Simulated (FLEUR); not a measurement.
# GaFe3: a list in the functional, part 3 of 3

Aim: see how far the moments and order energies of GaFe3 move with the functional, and what each set costs.

FLEUR MaX-R8.1; several functionals; all-electron FLAPW, Dirac cores, scalar-relativistic bands.

So far, largest spin moment in the muffin-tin sphere (μB): step 2 (rung 1 (LDA (VWN)), start ferro +++, LDA LAPW, FLEUR) 2.39; step 4 (PBE LAPW) 2.44; step 5 (PBE LAPW, ferrimagnetic, start moments [0.0, 2.8, 2.8, -2.8] μB) 2.20; step 6 (PBEsol LAPW) 2.43; step 7 (PBEsol LAPW, ferrimagnetic, start moments [0.0, 2.8, 2.8, -2.8] …) 2.19.

## (10) Set 5 (Wu-Cohen GGA), start ferro +++

Level of this step: Wu-Cohen GGA; all-electron FLAPW, Dirac cores, scalar-relativistic bands (FLEUR).

File inp.xml:

```
<?xml version="1.0" encoding="UTF-8" standalone="no"?>
<fleurInput fleurInputVersion="0.39">
   <comment>
      GaFe3
   </comment>
   <calculationSetup>
      <cutoffs Kmax="3.6" Gmax="14.4" GmaxXC="14.4" numbands="0"/>
      <scfLoop itmax="90" minDistance="0.00002" maxIterBroyd="15" imix="Anderson" alpha="0.05" precondParam="0.0" spinf="2.0" sdNocoIR="T"/>
      <coreElectrons ctail="T" frcor="F" kcrel="0" coretail_lmax="0"/>
      <xcFunctional name="wc" relativisticCorrections="F"/>
      <magnetism jspins="2"/>
      <soc l_soc="F" theta="0.0" phi="0.0" spav="F"/>
      <expertModes spex="0" secvar="F"/>
      <geometryOptimization l_f="F" forcealpha="1.0" forcemix="BFGS" epsdisp="0.00001" epsforce="0.00001"/>
      <ldaU l_linMix="F" mixParam="0.05" spinf="1.0"/>
   </calculationSetup>
   <cell>
      <bzIntegration valenceElectrons="61.0" mode="hist" fermiSmearingEnergy="0.00183747">
         <kPointListSelection listName="default-1"/>
         <xi:include xmlns:xi="http://www.w3.org/2001/XInclude" href="kpts.xml"> </xi:include>
      </bzIntegration>
      <xi:include xmlns:xi="http://www.w3.org/2001/XInclude" href="sym.xml"> </xi:include>
      <bulkLattice scale="1.0">
         <bravaisMatrix>
            <row-1>    6.9938763871446001     0.0000000000000000     0.0000000000000000</row-1>
            <row-2>    0.0000000000000000     6.9938763871446001     0.0000000000000000</row-2>
            <row-3>    0.0000000000000000     0.0000000000000000     6.9938763871446001</row-3>
         </bravaisMatrix>
      </bulkLattice>
   </cell>
   <atomSpecies>
      <species name="Gallium (Ga)" element="Ga" atomicNumber="31">
         <mtSphere radius="2.41" gridPoints="797" logIncrement="0.016"/>
         <atomicCutoffs lmax="10" lnonsphr="8"/>
         <electronConfig flipSpins="F">
            <coreConfig>(1s1/2) (2s1/2) (2p1/2) (2p3/2) (3s1/2) (3p1/2) (3p3/2)</coreConfig>
            <valenceConfig>(4s1/2) (3d3/2) (3d5/2) (4p1/2) (4p3/2)</valenceConfig>
            <stateOccupation state="(4p1/2)" spinUp="0.166667" spinDown="0.166667"/>
            <stateOccupation state="(4p3/2)" spinUp="0.333333" spinDown="0.333333"/>
         </electronConfig>
         <energyParameters s="4" p="4" d="3" f="4"/>
      </species>
      <species name="Iron (Fe) 2.800" element="Fe" atomicNumber="26">
         <mtSphere radius="2.41" gridPoints="797" logIncrement="0.015"/>
         <atomicCutoffs lmax="10" lnonsphr="8"/>
         <electronConfig flipSpins="F">
            <coreConfig>(1s1/2) (2s1/2) (2p1/2) (2p3/2)</coreConfig>
            <valenceConfig>(3s1/2) (3p1/2) (3p3/2) (4s1/2) (3d3/2) (3d5/2)</valenceConfig>
            <stateOccupation state="(3d3/2)" spinUp="1.4" spinDown="1.0"/>
            <stateOccupation state="(3d5/2)" spinUp="3.0" spinDown="0.6"/>
         </electronConfig>
         <energyParameters s="4" p="4" d="3" f="4"/>
         <lo type="SCLO" l="0" n="3" eDeriv="0"/>
         <lo type="SCLO" l="1" n="3" eDeriv="0"/>
      </species>
   </atomSpecies>
   <atomGroups>
      <atomGroup species="Gallium (Ga)">
         <relPos label="                   1">.0000000000 .0000000000 .0000000000</relPos>
         <force calculate="T" relaxXYZ="TTT"/>
      </atomGroup>
      <atomGroup species="Iron (Fe) 2.800">
         <relPos label="                   2">.0000000000 1.000/2.000 1.000/2.000</relPos>
         <relPos label="                   3">1.000/2.000 .0000000000 1.000/2.000</relPos>
         <relPos label="                   4">1.000/2.000 1.000/2.000 .0000000000</relPos>
         <force calculate="T" relaxXYZ="TTT"/>
      </atomGroup>
   </atomGroups>
   <output dos="F" band="F" slice="F">
      <bandDOS minEnergy="-.5*Htr" maxEnergy="0.5*Htr" sigma="0.015" storeEVData="T"/>
      <plotting iplot="0" polar="F">
         <plot TwoD="T" vec1="  1.0  0.0  0.0" vec2="  0.0  1.0  0.0" vec3="  0.0  0.0  1.0" zero="  0.0  0.0  0.0" file="plot"/>
      </plotting>
      <moessbauerParams electricFieldGradient="F" isomerShift="F" coreHyperfine="F" valenceHyperfine="F"/>
   </output>
</fleurInput>
```

File crystal.txt:

```
GaFe3
&input film=F cartesian=F /
3.70100000000  0.00000000000  0.00000000000
0.00000000000  3.70100000000  0.00000000000
0.00000000000  0.00000000000  3.70100000000
1.8897261246
1.0 1.0 1.0

4
31 0.00000000000  0.00000000000  0.00000000000
26 0.00000000000  0.50000000000  0.50000000000 : 2.800
26 0.50000000000  0.00000000000  0.50000000000 : 2.800
26 0.50000000000  0.50000000000  0.00000000000 : 2.800

&kpt div1=8 div2=8 div3=8 gamma=T /
```

Command:

```bash
> OMP_NUM_THREADS=1 inpgen -f crystal.txt > inpgen.log  # inp.xml is then edited as shown
> OMP_NUM_THREADS=1 mpirun -n 2 fleur_MPI > fleur.log
```

What it wrote:

```text
[banner, memory and clock lines left out]
Welcome to FLEUR        (www.flapw.de)
      MaX-Release 8.1          (www.max-centre.eu)

 ========== k-point set info ==========
 Selected k-point list: default-1
 k-point list type: mesh
 0 x 0 x 0
 Number of k points: 36

 [... set-up left out ...]
 Iteration:     1   Distance:      11.57302538 me/bohr^3
 Iteration:     2   Distance:      11.06147757 me/bohr^3
 Iteration:     3   Distance:       7.79321428 me/bohr^3
 Iteration:     4   Distance:       4.46443884 me/bohr^3
 Iteration:     5   Distance:       3.96646159 me/bohr^3
[...]
<sumOfEigenvalues value="    -3318.5894951745">
               <coreElectrons value="-3277.0770067321"/>
               <valenceElectrons value="-41.5124884424"/>
            </sumOfEigenvalues>
         [... left out ...]
            <freeEnergy value="-5760.9220327051"/>
            <extrapolationTo0K value="-5760.9217738011"/>
         </totalEnergy>
         <densityConvergence units="me/bohr^3">
            <chargeDensity spin="1" distance="0.0000054882"/>
            <chargeDensity spin="2" distance="0.0000096316"/>
            <overallChargeDensity distance="0.0000105156"/>
            <spinDensity distance="0.0000116276"/>
         </densityConvergence>
      </iteration>
```

The job ended after 50 s (2 MPI ranks of Arm Neoverse V2, shared host; peak memory 0.17 GiB; 100 s of CPU time).

This step gave:

```yaml
free_energy: -156762.6746 eV
program_s_band_gap_on_this_mesh_in_a_metal_only_a_level_spacing: 0.003665 eV
magnetization: 7.012 μB
final_state: ferromagnetic, with opposed induced moments
largest_moment: 2.420 μB
```

The largest moment moves by -0.01 μB from set 3, at 1.1 times its CPU time.

## (11) Set 5 (Wu-Cohen GGA), start ferri ++-

inp.xml: that of step 10 with these lines changed.

```diff
@@ -55,2 +55,15 @@
       </species>
+      <species name="Iron (Fe) -2.800" element="Fe" atomicNumber="26">
+         <mtSphere radius="2.41" gridPoints="797" logIncrement="0.015"/>
+         <atomicCutoffs lmax="10" lnonsphr="8"/>
+         <electronConfig flipSpins="F">
+            <coreConfig>(1s1/2) (2s1/2) (2p1/2) (2p3/2)</coreConfig>
+            <valenceConfig>(3s1/2) (3p1/2) (3p3/2) (4s1/2) (3d3/2) (3d5/2)</valenceConfig>
+            <stateOccupation state="(3d3/2)" spinUp="1.0" spinDown="1.4"/>
+            <stateOccupation state="(3d5/2)" spinUp="0.6" spinDown="3.0"/>
+         </electronConfig>
+         <energyParameters s="4" p="4" d="3" f="4"/>
+         <lo type="SCLO" l="0" n="3" eDeriv="0"/>
+         <lo type="SCLO" l="1" n="3" eDeriv="0"/>
+      </species>
    </atomSpecies>
@@ -64,2 +77,5 @@
          <relPos label="                   3">1.000/2.000 .0000000000 1.000/2.000</relPos>
+         <force calculate="T" relaxXYZ="TTT"/>
+      </atomGroup>
+      <atomGroup species="Iron (Fe) -2.800">
          <relPos label="                   4">1.000/2.000 1.000/2.000 .0000000000</relPos>
```

crystal.txt: that of step 10 with these lines changed.

```diff
@@ -12,3 +12,3 @@
 26 0.50000000000  0.00000000000  0.50000000000 : 2.800
-26 0.50000000000  0.50000000000  0.00000000000 : 2.800
+26 0.50000000000  0.50000000000  0.00000000000 : -2.800
```

What it wrote:

```text
[banner, memory and clock lines left out]
Welcome to FLEUR        (www.flapw.de)
      MaX-Release 8.1          (www.max-centre.eu)

 ========== k-point set info ==========
 Selected k-point list: default-1
 k-point list type: mesh
 0 x 0 x 0
 Number of k points: 76

 [... set-up left out ...]
 Iteration:     1   Distance:      13.28341610 me/bohr^3
 Iteration:     2   Distance:      12.74928693 me/bohr^3
 Iteration:     3   Distance:       9.31567319 me/bohr^3
 Iteration:     4   Distance:       7.79540388 me/bohr^3
 Iteration:     5   Distance:       3.83311453 me/bohr^3
[...]
<sumOfEigenvalues value="    -3318.8001822997">
               <coreElectrons value="-3277.1991372650"/>
               <valenceElectrons value="-41.6010450347"/>
            </sumOfEigenvalues>
         [... left out ...]
            <freeEnergy value="-5760.8948002741"/>
            <extrapolationTo0K value="-5760.8940764461"/>
         </totalEnergy>
         <densityConvergence units="me/bohr^3">
            <chargeDensity spin="1" distance="0.0000080989"/>
            <chargeDensity spin="2" distance="0.0000103282"/>
            <overallChargeDensity distance="0.0000065245"/>
            <spinDensity distance="0.0000173771"/>
         </densityConvergence>
      </iteration>
```

It took 2.6 min on 2 MPI ranks; peak memory 0.21 GiB; 5.2 min of CPU time.

Read from the output:

```
free energy                                                       : -156761.9335 eV
program's band gap on this mesh (in a metal only a level spacing) : 2.86e-4 eV
magnetization                                                     : 2.121 μB
final state                                                       : ferrimagnetic
largest moment                                                    : 2.157 μB
```

This start lies +247.0 meV a seeded atom from the first, a change of -7.7 meV since set 3; its largest moment is 2.16 μB.

## (12) Set 6 (PW91), start ferro +++

inp.xml: that of step 11 with these lines changed.

```diff
@@ -9,3 +9,3 @@
       <coreElectrons ctail="T" frcor="F" kcrel="0" coretail_lmax="0"/>
-      <xcFunctional name="wc" relativisticCorrections="F"/>
+      <xcFunctional name="pw91" relativisticCorrections="F"/>
       <magnetism jspins="2"/>
@@ -55,15 +55,2 @@
       </species>
-      <species name="Iron (Fe) -2.800" element="Fe" atomicNumber="26">
-         <mtSphere radius="2.41" gridPoints="797" logIncrement="0.015"/>
-         <atomicCutoffs lmax="10" lnonsphr="8"/>
-         <electronConfig flipSpins="F">
-            <coreConfig>(1s1/2) (2s1/2) (2p1/2) (2p3/2)</coreConfig>
-            <valenceConfig>(3s1/2) (3p1/2) (3p3/2) (4s1/2) (3d3/2) (3d5/2)</valenceConfig>
-            <stateOccupation state="(3d3/2)" spinUp="1.0" spinDown="1.4"/>
-            <stateOccupation state="(3d5/2)" spinUp="0.6" spinDown="3.0"/>
-         </electronConfig>
-         <energyParameters s="4" p="4" d="3" f="4"/>
-         <lo type="SCLO" l="0" n="3" eDeriv="0"/>
-         <lo type="SCLO" l="1" n="3" eDeriv="0"/>
-      </species>
    </atomSpecies>
@@ -77,5 +64,2 @@
          <relPos label="                   3">1.000/2.000 .0000000000 1.000/2.000</relPos>
-         <force calculate="T" relaxXYZ="TTT"/>
-      </atomGroup>
-      <atomGroup species="Iron (Fe) -2.800">
          <relPos label="                   4">1.000/2.000 1.000/2.000 .0000000000</relPos>
```

crystal.txt: that of step 11 with these lines changed.

```diff
@@ -12,3 +12,3 @@
 26 0.50000000000  0.00000000000  0.50000000000 : 2.800
-26 0.50000000000  0.50000000000  0.00000000000 : -2.800
+26 0.50000000000  0.50000000000  0.00000000000 : 2.800
```

What it wrote:

```text
[banner, memory and clock lines left out]
Welcome to FLEUR        (www.flapw.de)
      MaX-Release 8.1          (www.max-centre.eu)

 ========== k-point set info ==========
 Selected k-point list: default-1
 k-point list type: mesh
 0 x 0 x 0
 Number of k points: 36

 [... set-up left out ...]
 Iteration:     1   Distance:      11.20580978 me/bohr^3
 Iteration:     2   Distance:      10.71271949 me/bohr^3
 Iteration:     3   Distance:       7.67091726 me/bohr^3
 Iteration:     4   Distance:       4.43203717 me/bohr^3
 Iteration:     5   Distance:       3.99089852 me/bohr^3
[...]
<sumOfEigenvalues value="    -3319.8952284519">
               <coreElectrons value="-3278.5190467787"/>
               <valenceElectrons value="-41.3761816732"/>
            </sumOfEigenvalues>
         [... left out ...]
            <freeEnergy value="-5764.0231357036"/>
            <extrapolationTo0K value="-5764.0228777653"/>
         </totalEnergy>
         <densityConvergence units="me/bohr^3">
            <chargeDensity spin="1" distance="0.0000028854"/>
            <chargeDensity spin="2" distance="0.0000041634"/>
            <overallChargeDensity distance="0.0000032184"/>
            <spinDensity distance="0.0000064001"/>
         </densityConvergence>
      </iteration>
```

Run time: 55 s. Hardware: 2 MPI ranks; peak memory 0.17 GiB.

Read from the output:

* free energy: -156847.0599 eV
* program's band gap on this mesh (in a metal only a level spacing): 0.002793 eV
* magnetization: 7.012 μB
* final state: ferromagnetic, with opposed induced moments
* largest moment: 2.428 μB

The largest moment moves by +0.01 μB from set 5, at 1.1 times its CPU time.

## (13) Set 6 (PW91), start ferri ++-

inp.xml: that of step 12 with these lines changed.

```diff
@@ -55,2 +55,15 @@
       </species>
+      <species name="Iron (Fe) -2.800" element="Fe" atomicNumber="26">
+         <mtSphere radius="2.41" gridPoints="797" logIncrement="0.015"/>
+         <atomicCutoffs lmax="10" lnonsphr="8"/>
+         <electronConfig flipSpins="F">
+            <coreConfig>(1s1/2) (2s1/2) (2p1/2) (2p3/2)</coreConfig>
+            <valenceConfig>(3s1/2) (3p1/2) (3p3/2) (4s1/2) (3d3/2) (3d5/2)</valenceConfig>
+            <stateOccupation state="(3d3/2)" spinUp="1.0" spinDown="1.4"/>
+            <stateOccupation state="(3d5/2)" spinUp="0.6" spinDown="3.0"/>
+         </electronConfig>
+         <energyParameters s="4" p="4" d="3" f="4"/>
+         <lo type="SCLO" l="0" n="3" eDeriv="0"/>
+         <lo type="SCLO" l="1" n="3" eDeriv="0"/>
+      </species>
    </atomSpecies>
@@ -64,2 +77,5 @@
          <relPos label="                   3">1.000/2.000 .0000000000 1.000/2.000</relPos>
+         <force calculate="T" relaxXYZ="TTT"/>
+      </atomGroup>
+      <atomGroup species="Iron (Fe) -2.800">
          <relPos label="                   4">1.000/2.000 1.000/2.000 .0000000000</relPos>
```

crystal.txt: that of step 12 with these lines changed.

```diff
@@ -12,3 +12,3 @@
 26 0.50000000000  0.00000000000  0.50000000000 : 2.800
-26 0.50000000000  0.50000000000  0.00000000000 : 2.800
+26 0.50000000000  0.50000000000  0.00000000000 : -2.800
```

What it wrote:

```text
[banner, memory and clock lines left out]
Welcome to FLEUR        (www.flapw.de)
      MaX-Release 8.1          (www.max-centre.eu)

 ========== k-point set info ==========
 Selected k-point list: default-1
 k-point list type: mesh
 0 x 0 x 0
 Number of k points: 76

 [... set-up left out ...]
 Iteration:     1   Distance:      12.67312237 me/bohr^3
 Iteration:     2   Distance:      12.16895750 me/bohr^3
 Iteration:     3   Distance:       9.10865140 me/bohr^3
 Iteration:     4   Distance:       7.70312177 me/bohr^3
 Iteration:     5   Distance:       4.03943066 me/bohr^3
[...]
<sumOfEigenvalues value="    -3320.1025439892">
               <coreElectrons value="-3278.6387095208"/>
               <valenceElectrons value="-41.4638344685"/>
            </sumOfEigenvalues>
         [... left out ...]
            <freeEnergy value="-5763.9953974235"/>
            <extrapolationTo0K value="-5763.9946918578"/>
         </totalEnergy>
         <densityConvergence units="me/bohr^3">
            <chargeDensity spin="1" distance="0.0000042548"/>
            <chargeDensity spin="2" distance="0.0000049414"/>
            <overallChargeDensity distance="0.0000065561"/>
            <spinDensity distance="0.0000064853"/>
         </densityConvergence>
      </iteration>
```

The job ended after 2.5 min (2 MPI ranks; peak memory 0.21 GiB).

Read from the output:

```yaml
free_energy: -156846.3051 eV
program_s_band_gap_on_this_mesh_in_a_metal_only_a_level_spacing: 5.58e-4 eV
magnetization: 2.148 μB
final_state: ferrimagnetic
largest_moment: 2.179 μB
```

This start lies +251.6 meV a seeded atom from the first, a change of +4.6 meV since set 5; its largest moment is 2.18 μB.

## (14) The sets together

List, by row:

| set | functional | state from the first start | state from the second start | second less first (meV a seeded atom) | moment, first (μB) | moment, second (μB) | CPU time (s), all starts |
| --- | --- | --- | --- | --- | --- | --- | --- |
| 1 | LDA (VWN) | ferromagnetic | ferrimagnetic | 238.1 | 2.386 | 2.069 | 380.1 |
| 2 | PBE | ferromagnetic | ferrimagnetic | 257 | 2.438 | 2.203 | 408.5 |
| 3 | PBEsol | ferromagnetic | ferrimagnetic | 254.7 | 2.428 | 2.189 | 394.2 |
| 5 | Wu-Cohen GGA | ferromagnetic | ferrimagnetic | 247 | 2.42 | 2.157 | 410.6 |
| 6 | PW91 | ferromagnetic | ferrimagnetic | 251.6 | 2.428 | 2.179 | 411.7 |

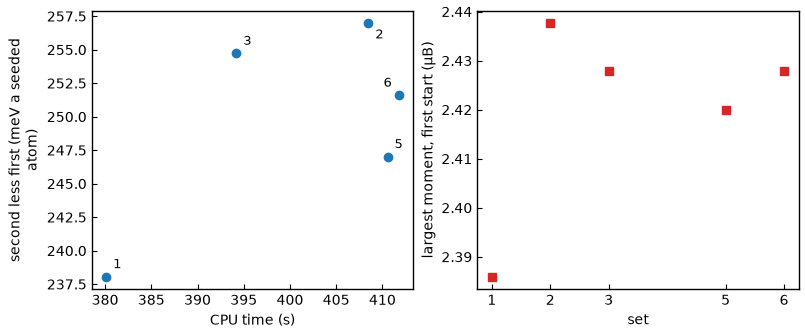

Result against cost, sets numbered as in the table, and the moment by set.

## (15) Outcome

```json
{"range of the moment in the table, first start": "2.39 to 2.44 μB", "range of CPU time": "6.3 min to 6.9 min", "range of the energy difference": "238 to 257 meV a seeded atom"}
```

In words: For the first start the functionals give moments from 2.39 to 2.44 μB and energy differences from 238 to 257 meV a seeded atom, so the choice is one of physics, not of convergence; all use the same cell, so differences in their own lattice constants don't enter. The first start ends lower on every set. Set 4 gave no pair of finished runs and is missing from the table. Differences are of free energies, so a wide smearing enters them.

[Logs and program files are shortened in this print: banners, set-up blocks, solver, clock and traceback lines can be left out without a mark of their own.]

[Logs are printed without paths, hosts, clocks, repeated set-up lines and the standing remarks that a program may print on its own settings, such as how far it seeks lower states.]

[Hosts, paths, dates, database ids (printed as entryN), source tags and the programs' standing remarks are cut or masked in the printed files.]

[Where a cell is said to come from a database of computed structures, the database is the Materials Project.]
